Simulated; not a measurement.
# A Cl vacancy holding one electron in NaCl: computed EPR spectrum

Density-functional theory (PBE) gave the hyperfine couplings of this centre in NaCl (spin 1/2), and a spin Hamiltonian with them the powder spectrum at 9.7 GHz, with a chosen line width of 0.3 mT. Nothing here is fitted to an experiment.

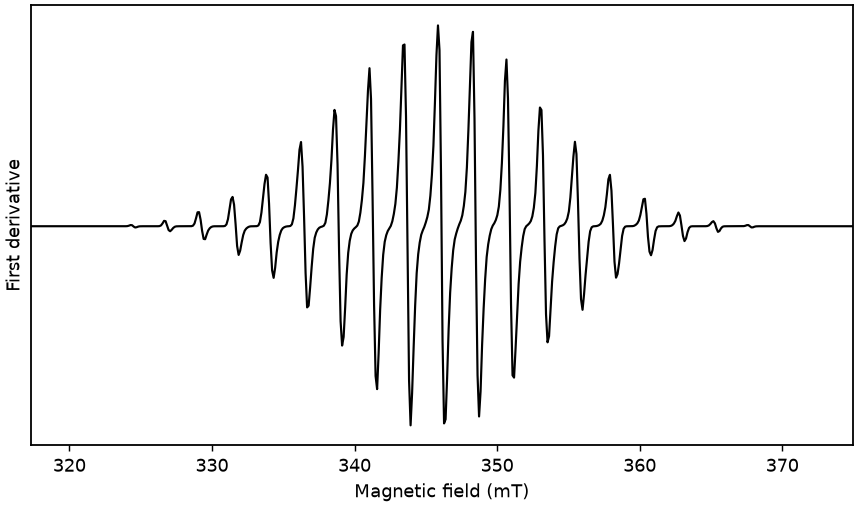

| nucleus | number | distance (Å) | abundance (%) | A_iso (MHz) | principal values (MHz) |
| --- | --- | --- | --- | --- | --- |
| ²³Na | 6 | 2.79 | 100 | 67.3 | 64.3, 64.3, 73.2 |

The strongest coupling in the table to an abundant isotope is that of six ²³Na nuclei: 64 to 73 MHz depending on the direction of the field, up to 2.61 mT. By itself it splits the signal into 19 lines. Without any nuclei the signal would lie at 346.1 mT (g = 2.0023). The g value is the free electron's, not a computed one. The cell has 15 atoms, which puts neighbouring centres 7.9 Å apart. That is far more crowded than in a dilute crystal. Atoms that lie as near to a neighbouring centre as to this one are left out, among them all Cl atoms, whose nuclei therefore don't show.

Wall times in the study that this comes from, which may hold more runs than are used here (Na8Cl7, 15 atoms, k-mesh 2×2×2), on shared hosts:

| program | run | level | cutoff | hardware | wall time |
| --- | --- | --- | --- | --- | --- |
| unnamed code | relaxation of atoms | PBE, spin-polarised | 420 eV | 4 threads of Arm Neoverse V2 | 4.2 s |
| unnamed code | SCF | PBE, spin-polarised | 420 eV | 4 threads of Arm Neoverse V2 | 4.1 s |
